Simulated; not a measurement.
# C₂H₇NSi: a spread of methods and bases

Aim: run C₂H₇NSi under a spread of inputs, and see what each costs and gives.

Method: the settings change from run to run; program: unnamed code, Gaussian basis.

### Step 1. The geometry

The structure was relaxed beforehand with PBE0-D4 in a triple-zeta def2 set.

SMILES `C/C=N\[SiH3]`, 11 atoms, charge 0, spin multiplicity 1.

Atoms are counted from 1 here; the program's logs count them from 0.

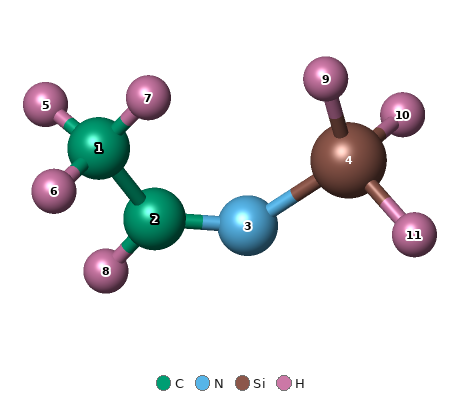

The structure; carbon teal, nitrogen blue, silicon brown, hydrogen pink; atoms are numbered from 1 in the order of the file.

### Step 2. PBE/6-31G*

Set apart from the defaults: atoms shaken by 0.03 Å.

Input file in.yaml:

```yaml
crystal:
  periodic: [false, false, false]
  atoms:
    - {symbol: C, position_ang: [-0.829552, 1.349960, 0.203098]}
    - {symbol: C, position_ang: [-1.044350, 0.006759, -0.423665]}
    - {symbol: N, position_ang: [-0.296019, -1.011489, -0.434453]}
    - {symbol: Si, position_ang: [1.329041, -1.256886, 0.080153]}
    - {symbol: H, position_ang: [-0.946320, 2.066758, -0.588714]}
    - {symbol: H, position_ang: [-1.490618, 1.600022, 0.977760]}
    - {symbol: H, position_ang: [0.202930, 1.433983, 0.531700]}
    - {symbol: H, position_ang: [-2.119189, -0.158107, -0.740004]}
    - {symbol: H, position_ang: [2.026722, -0.085653, 0.664809]}
    - {symbol: H, position_ang: [2.027601, -1.624368, -1.147746]}
    - {symbol: H, position_ang: [1.297610, -2.404744, 1.023068]}
basis:
  gaussian: {orbitals: "6-31G*"}
hamiltonian: {xc: {name: PBE}}
```

Run with:

```
> dft run in.yaml --threads 2 --pin off --events-out ev --progress --plain --max-ram 4352MiB
```

The program printed:

```text
Functional definition: PBE
  name "PBE"
  cite "Perdew, Burke & Ernzerhof, Phys. Rev. Lett. 77, 3865 (1996) doi:10.1103/PhysRevLett.77.3865"
  parent pbe
  parameter kappa = 0.804
  parameter beta = 0.06672455060314922
  exchange = pbe_x(kappa = kappa, mu = beta*pi^2/3)
  correlation = pbe_c(beta = beta)
1028 factors; their error is unknown
mean field evaluation 1: about -11536.7715 eV, gradient 6.3e1 eV
mean field evaluation 2: about -11510.2517 eV, gradient 1.1e2 eV
mean field evaluation 4: about -11545.3944 eV, gradient 9.8e0 eV
mean field evaluation 8: about -11545.6409 eV, gradient 1.3e-1 eV
mean field evaluation 16: about -11545.5618 eV, gradient 7.4e-5 eV
mean field -11545.56176829 eV, -424.2915691218 hartree, gradient 7.4e-5 eV, S^2 0.000000; 0 other end points of the search recorded, 0 dependent functions left out
reference -11545.56179985 eV, -424.2915702818 hartree; 20, 20 occupied and 58, 58 virtual orbitals, 1028 factors
Total energy: -11545.56179985 eV, -424.2915702818 hartree
```

It took 0.95 s on 2 threads of Intel Xeon at 2.80GHz, shared host.

### Step 3. revPBE/cc-pVDZ

Set apart from the defaults: charge +1, multiplicity 2, coordinates scaled by 1.25, high accuracy.

Input file in.yaml:

```yaml
crystal:
  periodic: [false, false, false]
  atoms:
    - {symbol: C, position_ang: [-1.001889, 1.694895, 0.205030]}
    - {symbol: C, position_ang: [-1.365730, -0.002978, -0.485878]}
    - {symbol: N, position_ang: [-0.418303, -1.256181, -0.562586]}
    - {symbol: Si, position_ang: [1.626369, -1.582986, 0.058321]}
    - {symbol: H, position_ang: [-1.189602, 2.636538, -0.769915]}
    - {symbol: H, position_ang: [-1.894042, 1.986115, 1.200812]}
    - {symbol: H, position_ang: [0.265919, 1.797596, 0.692006]}
    - {symbol: H, position_ang: [-2.641614, -0.138186, -0.985247]}
    - {symbol: H, position_ang: [2.511962, -0.140170, 0.850789]}
    - {symbol: H, position_ang: [2.580549, -2.082414, -1.452463]}
    - {symbol: H, position_ang: [1.608256, -2.983602, 1.275005]}
basis:
  gaussian: {orbitals: cc-pVDZ}
total_charge: 1
magnetization: {spin_polarized: true, initial_magnetization: 1}
hamiltonian: {xc: {name: revPBE}}
accuracy: high
output: {forces: true}
```

The command is unchanged.

The program printed (excerpt; [...] marks lines left out):

```text
Functional definition: revPBE
  name "revPBE"
  cite "Zhang & Yang, Phys. Rev. Lett. 80, 890 (1998) doi:10.1103/PhysRevLett.80.890"
  cite "Perdew, Burke & Ernzerhof, Phys. Rev. Lett. 77, 3865 (1996) doi:10.1103/PhysRevLett.77.3865"
[...]
2259 factors; integrals over basis functions are off by at most 4.0e-9 eV
[...]
mean field -11536.05773948 eV, -423.9423025050 hartree, gradient 3.3e-8 eV, S^2 0.786310; 7 other end points of the search recorded, 0 dependent functions left out
[...]
reference -11536.05774469 eV, -423.9423026965 hartree; 20, 19 occupied and 75, 76 virtual orbitals, 2259 factors
Total energy: -11536.05774469 eV, -423.9423026965 hartree
Atom 0 at    -1.001889     1.694895     0.205030 Å, force     0.425123     1.258886     0.564898 eV/Å
Atom 1 at    -1.365730    -0.002978    -0.485878 Å, force     1.513004    -3.490873    -0.614585 eV/Å
Atom 2 at    -0.418303    -1.256181    -0.562586 Å, force    -3.053576     7.143603     1.273855 eV/Å
Atom 3 at     1.626369    -1.582986     0.058321 Å, force     1.785258    -1.338935     0.194125 eV/Å
Atom 4 at    -1.189602     2.636538    -0.769915 Å, force     0.522135    -3.171180     2.671076 eV/Å
Atom 5 at    -1.894042     1.986115     1.200812 Å, force     2.563245    -1.287294    -3.039476 eV/Å
Atom 6 at     0.265919     1.797596     0.692006 Å, force    -3.929749    -0.556103    -1.587843 eV/Å
Atom 7 at    -2.641614    -0.138186    -0.985247 Å, force     3.920901     0.147766     1.445985 eV/Å
Atom 8 at     2.511962    -0.140170     0.850789 Å, force    -1.718186    -1.814762    -1.212240 eV/Å
Atom 9 at     2.580549    -2.082414    -1.452463 Å, force    -1.760216     0.862902     2.245173 eV/Å
Atom 10 at     1.608256    -2.983602     1.275005 Å, force    -0.267940     2.245990    -1.940969 eV/Å
Dipole moment:    -0.212764     0.400493     0.056511 e Å
```

Run time: 10 s. Hardware: 2 threads of Intel Xeon at 2.80GHz, shared host.

Largest force 7.873 eV/Å, ⟨S²⟩ 0.786.

### Step 4. B97/def2-TZVPD

Set apart from the defaults: charge -1, multiplicity 2, atoms shaken by 0.08 Å, finite nuclei.

Input file in.yaml:

```yaml
crystal:
  periodic: [false, false, false]
  atoms:
    - {symbol: C, position_ang: [-0.784168, 1.334979, 0.137253]}
    - {symbol: C, position_ang: [-1.080458, -0.023911, -0.386330]}
    - {symbol: N, position_ang: [-0.337712, -0.938944, -0.304635]}
    - {symbol: Si, position_ang: [1.320675, -1.233547, 0.097650]}
    - {symbol: H, position_ang: [-0.952089, 2.107457, -0.572693]}
    - {symbol: H, position_ang: [-1.548126, 1.538924, 1.135649]}
    - {symbol: H, position_ang: [0.151224, 1.662966, 0.530536]}
    - {symbol: H, position_ang: [-2.255310, 0.020986, -0.659935]}
    - {symbol: H, position_ang: [2.117923, -0.062747, 0.546880]}
    - {symbol: H, position_ang: [2.007473, -1.699421, -1.198144]}
    - {symbol: H, position_ang: [1.210416, -2.476141, 0.918768]}
basis:
  gaussian: {orbitals: def2-TZVPD, nuclear_model: gaussian}
total_charge: -1
magnetization: {spin_polarized: true, initial_magnetization: 1}
hamiltonian: {xc: {name: B97}}
```

The command is unchanged.

The program printed (excerpt; [...] marks lines left out):

```text
Functional definition: B97
  name "B97"
  cite "Becke, J. Chem. Phys. 107, 8554 (1997) doi:10.1063/1.475007"
[...]
      + integral(e_c_pw_opposite_spin*poly(b97_u_opposite, cos0, cos1, cos2))
1173 factors; their error is unknown
[...]
a density is far from that of the atoms, so the factors are made again for it
1562 factors; integrals over basis functions are off by at most 8.7e-4 eV
mean field -11552.56165388 eV, -424.5488101726 hartree, gradient 1.9e-5 eV, S^2 0.751035; 0 other end points of the search recorded, 0 dependent functions left out
reference -11552.56171172 eV, -424.5488122982 hartree; 21, 20 occupied and 196, 197 virtual orbitals, 1562 factors
Total energy: -11552.56171172 eV, -424.5488122982 hartree
```

Run time: 66 s. Hardware: 2 threads of Intel Xeon at 2.80GHz, shared host; peak memory 1.1 GiB.

⟨S²⟩ 0.751.

### Step 5. wB97X/aug-cc-pVDZ

This run has relativity set to scalar.

Input file in.yaml:

```yaml
crystal:
  periodic: [false, false, false]
  atoms:
    - {symbol: C, position_ang: [-0.801511, 1.355916, 0.164024]}
    - {symbol: C, position_ang: [-1.092584, -0.002382, -0.388702]}
    - {symbol: N, position_ang: [-0.334642, -1.004945, -0.450069]}
    - {symbol: Si, position_ang: [1.301095, -1.266389, 0.046656]}
    - {symbol: H, position_ang: [-0.951682, 2.109230, -0.615932]}
    - {symbol: H, position_ang: [-1.515234, 1.588892, 0.960650]}
    - {symbol: H, position_ang: [0.212735, 1.438076, 0.553604]}
    - {symbol: H, position_ang: [-2.113291, -0.110549, -0.788198]}
    - {symbol: H, position_ang: [2.009570, -0.112136, 0.680631]}
    - {symbol: H, position_ang: [2.064439, -1.665931, -1.161970]}
    - {symbol: H, position_ang: [1.286605, -2.386882, 1.020004]}
basis:
  gaussian: {orbitals: aug-cc-pVDZ}
hamiltonian: {xc: {name: wB97X}, pseudopotentials: {relativity: scalar}}
output: {forces: true}
```

Launched as before.

The program printed (excerpt; [...] marks lines left out):

```text
Functional definition: wB97X
  name "wB97X"
  cite "Chai & Head-Gordon, J. Chem. Phys. 128, 084106 (2008) doi:10.1063/1.2834918"
  cite "Becke, J. Chem. Phys. 107, 8554 (1997) doi:10.1063/1.475007"
[...]
  # The coefficients of nought are those of the uniform gas.
[...]
      + exact_x_lr(omega)
[...]
      + integral(e_c_pw_opposite_spin*poly(b97_u_opposite, 1, cos1, cos2, cos3, cos4))
1571 factors; integrals over basis functions are off by at most 6.6e-4 eV
697 factors; integrals over basis functions are off by at most 4.9e-6 eV
[...]
mean field -11570.76667364 eV, -425.2178323091 hartree, gradient 1.8e-5 eV, S^2 0.000000; 0 other end points of the search recorded, 0 dependent functions left out
[...]
reference -11570.76660055 eV, -425.2178296230 hartree; 20, 20 occupied and 139, 139 virtual orbitals, 1571 factors
Total energy: -11570.76660055 eV, -425.2178296230 hartree
[...]
Atom 1 at    -1.092584    -0.002382    -0.388702 Å, force    -0.234255     0.279580     0.009972 eV/Å
Atom 2 at    -0.334642    -1.004945    -0.450069 Å, force    -0.482331    -0.397983    -0.303368 eV/Å
Atom 3 at     1.301095    -1.266389     0.046656 Å, force     0.687127    -0.111262     0.208241 eV/Å
Atom 4 at    -0.951682     2.109230    -0.615932 Å, force    -0.015667     0.112727    -0.137572 eV/Å
Atom 5 at    -1.515234     1.588892     0.960650 Å, force    -0.114060     0.021595     0.136442 eV/Å
Atom 6 at     0.212735     1.438076     0.553604 Å, force     0.197815     0.024163     0.078707 eV/Å
Atom 7 at    -2.113291    -0.110549    -0.788198 Å, force    -0.141985    -0.038005    -0.063500 eV/Å
Atom 8 at     2.009570    -0.112136     0.680631 Å, force     0.038724     0.139274     0.059756 eV/Å
Atom 9 at     2.064439    -1.665931    -1.161970 Å, force     0.067628    -0.035188    -0.119128 eV/Å
Atom 10 at     1.286605    -2.386882     1.020004 Å, force    -0.008320    -0.105590     0.093662 eV/Å
Dipole moment:    -0.140442     0.435915     0.094019 e Å
```

Wall time 9.5 s (2 threads of Intel Xeon at 2.80GHz, shared host); peak memory 0.59 GiB.

Largest force 0.727 eV/Å, dipole 2.25 D.

### Step 6. r2SCANh/cc-pVTZ-DK

Options: charge -1, multiplicity 2.

Edit in.yaml of step 5 so:

```diff
@@ -15,4 +15,6 @@
 basis:
-  gaussian: {orbitals: aug-cc-pVDZ}
-hamiltonian: {xc: {name: wB97X}, pseudopotentials: {relativity: scalar}}
+  gaussian: {orbitals: cc-pVTZ-DK}
+total_charge: -1
+magnetization: {spin_polarized: true, initial_magnetization: 1}
+hamiltonian: {xc: {name: r2SCANh}}
 output: {forces: true}
```

Same command.

The program printed (excerpt; [...] marks lines left out):

```text
Functional definition: r2SCANh
  name "r2SCANh"
  cite "Bursch, Neugebauer, Ehlert & Grimme, J. Chem. Phys. 156, 134105 (2022) doi:10.1063/5.0086040"
  cite "Furness, Kaplan, Ning, Perdew & Sun, J. Phys. Chem. Lett. 11, 8208 (2020) doi:10.1021/acs.jpclett.0c02405"
  cite "Furness, Kaplan, Ning, Perdew & Sun, J. Phys. Chem. Lett. 11, 9248 (2020) doi:10.1021/acs.jpclett.0c03077"
  parent r2scan
[...]
1197 factors; their error is unknown
[...]
mean field -11570.69012170 eV, -425.2150190770 hartree, gradient 4.8e-5 eV, S^2 0.756136; 3 other end points of the search recorded, 0 dependent functions left out
[...]
reference -11570.69013551 eV, -425.2150195844 hartree; 21, 20 occupied and 201, 202 virtual orbitals, 1197 factors
Total energy: -11570.69013551 eV, -425.2150195844 hartree
Relativity: scalar
Atom 0 at    -0.801511     1.355916     0.164024 Å, force    -0.393211    -0.328065    -0.250836 eV/Å
Atom 1 at    -1.092584    -0.002382    -0.388702 Å, force    -3.566553     3.734490    -0.032763 eV/Å
Atom 2 at    -0.334642    -1.004945    -0.450069 Å, force     5.299113    -4.322647     0.458446 eV/Å
Atom 3 at     1.301095    -1.266389     0.046656 Å, force    -3.271837     0.619666    -0.961972 eV/Å
Atom 4 at    -0.951682     2.109230    -0.615932 Å, force     0.149424     0.494505    -0.011807 eV/Å
Atom 5 at    -1.515234     1.588892     0.960650 Å, force     0.016648     0.370679     0.356574 eV/Å
Atom 6 at     0.212735     1.438076     0.553604 Å, force     0.018443     0.029153     0.016633 eV/Å
Atom 7 at    -2.113291    -0.110549    -0.788198 Å, force    -0.146281     0.179784     0.007096 eV/Å
Atom 8 at     2.009570    -0.112136     0.680631 Å, force     0.477384     0.079022     0.196292 eV/Å
Atom 9 at     2.064439    -1.665931    -1.161970 Å, force     0.783738    -0.358475    -0.100409 eV/Å
Atom 10 at     1.286605    -2.386882     1.020004 Å, force     0.633132    -0.498111     0.322746 eV/Å
Dipole moment:     0.156257     0.322747     0.162472 e Å
```

It took 15 s on 2 threads of Intel Xeon at 2.80GHz, shared host; peak memory 0.72 GiB.

Largest force 6.854 eV/Å, ⟨S²⟩ 0.756.

[end of part 1 of 2]
